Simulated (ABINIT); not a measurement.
Phonon calculation of AlPt (part 1 of 2)

AlPt (Pm-3m, 2 atoms in the cell), computed with Kohn-Sham DFT of a periodic cell, PBEsol, unnamed-code PAW PBE default generated set, frozen core, no spin polarisation (ABINIT 10.8.3).

The structure derives from a Materials Project entry.

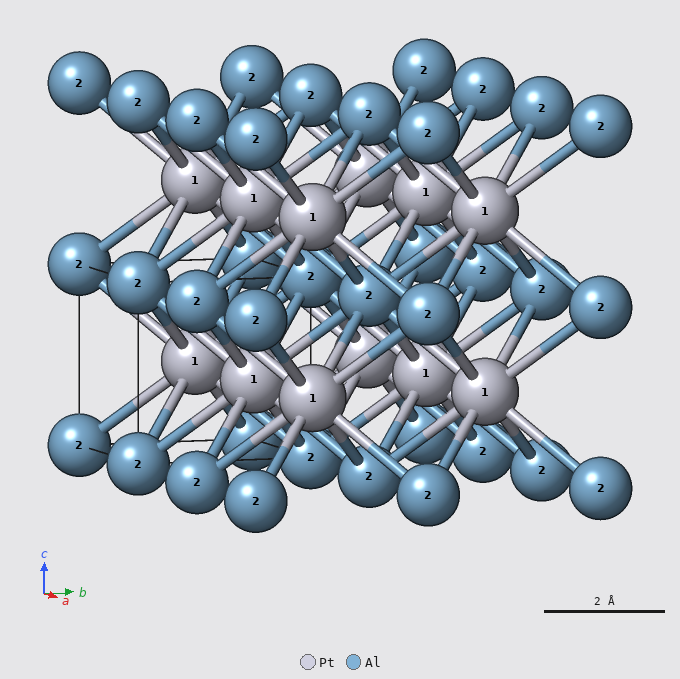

*The structure (ball-and-stick view of the cell of the calculation, repeated 3 × 2 × 2, seen slightly off an axis; atoms are numbered from 1 in the order of the input).*

Near neighbours in the crystal (not all of them lie inside the picture): Pt has 8 Al at 2.65 Å; Al has 8 Pt at 2.65 Å.

Input
```
# Datasets
ndtset 2

# Pseudopotentials
pp_dirpath "./"
pseudos "Pt.GGA_PBE-dft.xml, Al.GGA_PBE-dft.xml"

# Structure
acell 3*1.0
rprim
     5.7824887901     0.0000000000     0.0000000000
     0.0000000000     5.7824887901     0.0000000000
     0.0000000000     0.0000000000     5.7824887901
ntypat 2
znucl 78 13
natom 2
typat 1 2
chkprim 0
chksymtnons 0
tolsym 1.0e-6
xred
            1/2            1/2            1/2
            0.0            0.0            0.0

# Plane-wave basis
ecut 15.4
pawecutdg 30.8
pawxcdev 0
pawovlp 30
ecutsm 0.5

# k points
ngkpt 12 12 12
nshiftk 1
shiftk 0.0 0.0 0.0

# Exchange and correlation
ixc -116133

# Bands and occupations
nband 19
occopt 4
tsmear 0.00499791

# SCF cycle
nstep 80

# Output
prteig 0
prtebands 0
prtwf 0
prtden 0
prtpot 0

# Dataset 1: ground state
kptopt1 1
tolvrs1 1.0e-11
prtwf1 1
tolwfr1 1.0e-14
nbdbuf1 4
nline1 6

# Dataset 2: response at q = 0 to atomic displacements
rfphon2 1
rfatpol2 1 2
rfdir2 1 1 1
getwfk2 1
kptopt2 2
nqpt2 1
qpt2 0.0 0.0 0.0
tolvrs2 1.0e-8
```

File mrgddb.in
```
merged_DDB
AlPt
2
runo_DS1_DDB
runo_DS2_DDB
```

File anaddb.abi
```
ddb_filepath "merged_DDB"
output_file "anaddb.abo"
outdata_prefix "ana"
asr 2
chneut 0
dipdip 0
dieflag 0
enunit 0
eivec 1
nph1l 1
qph1l 0.0 0.0 0.0 1.0
```

Run as:
```bash
abinit run.abi > log 2>&1
mrgddb < mrgddb.in > mrgddb.log 2>&1
anaddb anaddb.abi > anaddb.log 2>&1
```

What the program printed
```
.Version 10.8.3 of ABINIT
 DATASET    1 : space group Pm -3 m (#221); Bravais cP (primitive cubic)
================================================================================
 Values of the parameters that define the memory need for DATASET  1.
     intxc =       0    ionmov =       0      iscf =      17    lmnmax =      26
     lnmax =       8     mgfft =      24  mpssoang =       4    mqgrid =    3001
     natom =       2  nloc_mem =       2    nspden =       1   nspinor =       1
    nsppol =       1      nsym =      48    n1xccc =       1    ntypat =       2
    occopt =       4   xclevel =       2
       mpw =         572          nfft =       13824          nkpt =          84
 PAW method is used; the additional fine FFT grid is defined by:
   mgfftf=        30    nfftf =     27000
================================================================================
================================================================================

 DATASET    2 : space group Pm -3 m (#221); Bravais cP (primitive cubic)
================================================================================
 Values of the parameters that define the memory need for DATASET  2 (RF).
     intxc =       0      iscf =       7    lmnmax =      26     lnmax =       8
     mgfft =      24  mpssoang =       4    mqgrid =    3001     natom =       2
  nloc_mem =       2    nspden =       1   nspinor =       1    nsppol =       1
      nsym =      48    n1xccc =       1    ntypat =       2    occopt =       4
   xclevel =       2
      nfft =       13824          nkpt =         868
================================================================================
================================================================================

--------------------------------------------------------------------------------
------------- Echo of variables that govern the present computation ------------
--------------------------------------------------------------------------------
 -outvars: echo values of preprocessed input variables --------
            acell      1.0000000000E+00  1.0000000000E+00  1.0000000000E+00 Bohr
              amu      1.95080000E+02  2.69815390E+01
          chkprim           0
      chksymtnons           0
             ecut      1.54000000E+01 Hartree
           ecutsm      5.00000000E-01 Hartree
           getwfk1          0
           getwfk2          1
             iscf1         17
             iscf2          7
                       outvar_i_n : Printing only first  50 k-points.
              ixc     -116133
           jdtset        1    2
                       outvar_i_n : Printing only first  50 k-points.
           kptopt1          1
           kptopt2          2
         kptrlatt       12    0    0      0   12    0      0    0   12
          kptrlen      6.93898655E+01
            natom           2
            nband1         19
            nband2         19
           nbdbuf1          4
           nbdbuf2          2
           ndtset           2
            ngfft          24      24      24
          ngfftdg          30      30      30
             nkpt1         84
             nkpt2        868
            nline1          6
            nline2          4
             nqpt1          0
             nqpt2          1
            nstep          80
             nsym          48
           ntypat           2
                       prtocc : prtvol=0, do not print more k-points.
                       prtocc : prtvol=0, do not print more k-points.
           occopt           4
        optdriver1          0
        optdriver2          1
        pawecutdg      3.08000000E+01 Hartree
          pawovlp      3.0000000000E+01
         pawxcdev           0
           prtden           0
        prtebands           0
           prteig           0
            prtwf1          1
            prtwf2          0
           rfphon1          0
           rfphon2          1
            rprim      5.7824887901E+00  0.0000000000E+00  0.0000000000E+00
                       0.0000000000E+00  5.7824887901E+00  0.0000000000E+00
                       0.0000000000E+00  0.0000000000E+00  5.7824887901E+00
          spgroup         221
           tolsym      1.00000000E-06
           tolvrs1     1.00000000E-11
           tolvrs2     1.00000000E-08
           tolwfr1     1.00000000E-14
           tolwfr2     0.00000000E+00
           tsmear      4.99791000E-03 Hartree
            typat      1  2
           useylm           1
                       outvars : Printing only first  50 k-points.
           xangst      1.5299806440E+00  1.5299806440E+00  1.5299806440E+00
                       0.0000000000E+00  0.0000000000E+00  0.0000000000E+00
            xcart      2.8912443950E+00  2.8912443950E+00  2.8912443950E+00
                       0.0000000000E+00  0.0000000000E+00  0.0000000000E+00
             xred      5.0000000000E-01  5.0000000000E-01  5.0000000000E-01
                       0.0000000000E+00  0.0000000000E+00  0.0000000000E+00
            znucl       78.00000   13.00000

================================================================================

 chkinp: Checking input parameters for consistency, jdtset=   1.

 chkinp: Checking input parameters for consistency, jdtset=   2.

================================================================================
== DATASET  1 ==================================================================

--- !DatasetInfo
iteration_state: {dtset: 1, }
dimensions: {natom: 2, nkpt: 84, mband: 19, nsppol: 1, nspinor: 1, nspden: 1, mpw: 572, }
cutoff_energies: {ecut:  15.4, pawecutdg:  30.8, }
electrons: {nelect:   2.10000000E+01, charge:   0.00000000E+00, occopt:   4.00000000E+00, tsmear:   4.99791000E-03, }
meta: {optdriver: 0, ionmov: 0, optcell: 0, iscf: 17, paral_kgb: 0, }
...

 Real(R)+Recip(G) space primitive vectors, cartesian coordinates (Bohr,Bohr^-1):
 R(1)=  5.7824888  0.0000000  0.0000000  G(1)=  0.1729359  0.0000000  0.0000000
 R(2)=  0.0000000  5.7824888  0.0000000  G(2)=  0.0000000  0.1729359  0.0000000
 R(3)=  0.0000000  0.0000000  5.7824888  G(3)=  0.0000000  0.0000000  0.1729359
 Unit cell volume ucvol=  1.9335010E+02 bohr^3
 Angles (23,13,12)=  9.00000000E+01  9.00000000E+01  9.00000000E+01 degrees

 Coarse grid specifications (used for wave-functions):

 getcut: wavevector=  0.0000  0.0000  0.0000  ngfft=  24  24  24
         ecut(hartree)=     15.400   => boxcut(ratio)=   2.34948

 getcut : COMMENT -
  Note that boxcut > 2.2 ; recall that boxcut=Gcut(box)/Gcut(sphere) = 2
  is sufficient for exact treatment of convolution.
  Such a large boxcut is a waste : you could raise ecut
  e.g. ecut=   21.252139 Hartrees makes boxcut=2

 Fine grid specifications (used for densities):

 getcut: wavevector=  0.0000  0.0000  0.0000  ngfft=  30  30  30
         ecut(hartree)=     30.800   => boxcut(ratio)=   2.07666

--- Pseudopotential description ------------------------------------------------
- pspini: atom type   1  psp file is ./Pt.GGA_PBE-dft.xml
 Pseudopotential format is: paw10
 basis_size (lnmax)=  8 (lmn_size= 26), orbitals=   0   0   0   1   1   2   2   3
 Spheres core radius: rc_sph= 2.63805767
 Shapefunction is NUMERIC type: directly read from atomic data file
 Radius for shape functions =  2.63805767
 Compensation charge density is not taken into account in XC energy/potential

- pspini: atom type   2  psp file is ./Al.GGA_PBE-dft.xml
 Pseudopotential format is: paw10
 basis_size (lnmax)=  5 (lmn_size= 13), orbitals=   0   0   1   1   2
 Spheres core radius: rc_sph= 2.63805767
 Shapefunction is NUMERIC type: directly read from atomic data file
 Radius for shape functions =  2.63805767
 Compensation charge density is not taken into account in XC energy/potential

   1.15874778E+03                                ecore*ucvol(ha*bohr**3)
--------------------------------------------------------------------------------

================================================================================

--- !BeginCycle
iteration_state: {dtset: 1, }
solver: {iscf: 17, nstep: 80, nline: 6, wfoptalg: 10, }
tolerances: {tolwfr: 1.00E-14, tolvrs: 1.00E-11, }
...

     iter   Etot(hartree)      deltaE(h)  residm     nres2
 ETOT  1  -122.64770752736    -1.226E+02 4.267E+00 9.278E+00
 ETOT  2  -123.57495139593    -9.272E-01 2.584E-04 8.084E+00
 ETOT  3  -123.53775655997     3.719E-02 2.150E-03 8.728E-01
 ETOT  4  -123.53646137075     1.295E-03 2.680E-05 3.629E-01
 ETOT  5  -123.53515174342     1.310E-03 1.745E-04 1.266E-02
 ETOT  6  -123.53513531424     1.643E-05 2.804E-06 1.769E-03
 ETOT  7  -123.53513098774     4.327E-06 2.807E-07 1.442E-05
 ETOT  8  -123.53513098352     4.213E-09 4.519E-09 1.693E-06
 ETOT  9  -123.53513097947     4.055E-09 8.547E-10 1.102E-08
 ETOT 10  -123.53513097950    -2.970E-11 5.974E-12 7.097E-10
 ETOT 11  -123.53513097950     7.958E-13 1.707E-13 1.319E-10
 ETOT 12  -123.53513097950     3.411E-13 4.304E-14 1.982E-12
 ETOT 13  -123.53513097950    -2.132E-13 9.921E-15 8.539E-13

 At SCF step   13  max residual=  9.92E-15 < tolwfr=  1.00E-14 AND nres2   =  8.54E-13 < tolvrs=  1.00E-11 =>converged.

 Cartesian components of stress tensor (hartree/bohr^3)
  sigma(1 1)= -6.82750593E-06  sigma(3 2)=  0.00000000E+00
  sigma(2 2)= -6.82750593E-06  sigma(3 1)=  0.00000000E+00
  sigma(3 3)= -6.82750593E-06  sigma(2 1)=  0.00000000E+00

--- !ResultsGS
iteration_state: {dtset: 1, }
comment   : Summary of ground state results
lattice_vectors:
- [  5.7824888,   0.0000000,   0.0000000, ]
- [  0.0000000,   5.7824888,   0.0000000, ]
- [  0.0000000,   0.0000000,   5.7824888, ]
lattice_lengths: [   5.78249,    5.78249,    5.78249, ]
lattice_angles: [ 90.000,  90.000,  90.000, ] # degrees, (23, 13, 12)
lattice_volume:   1.9335010E+02
convergence: {deltae: -2.132E-13, res2:  8.539E-13, residm:  9.921E-15, diffor: null, }
etotal    :  -1.23535131E+02
entropy   :   0.00000000E+00
fermie    :   3.56998983E-01
cartesian_stress_tensor: # hartree/bohr^3
- [ -6.82750593E-06,   0.00000000E+00,   0.00000000E+00, ]
- [  0.00000000E+00,  -6.82750593E-06,   0.00000000E+00, ]
- [  0.00000000E+00,   0.00000000E+00,  -6.82750593E-06, ]
pressure_GPa:   2.0087E-01
xred      :
- [  5.0000E-01,   5.0000E-01,   5.0000E-01, Pt]
- [  0.0000E+00,   0.0000E+00,   0.0000E+00, Al]
cartesian_forces: # hartree/bohr
- [ -0.00000000E+00,  -0.00000000E+00,  -0.00000000E+00, ]
- [ -0.00000000E+00,  -0.00000000E+00,  -0.00000000E+00, ]
force_length_stats: {min:   0.00000000E+00, max:   0.00000000E+00, mean:   0.00000000E+00, }
...

 Integrated electronic density in atomic spheres:
 ------------------------------------------------
 Atom  Sphere_radius  Integrated_density
    1        2.63806         17.23089324
    2        2.63806          2.45638067
```
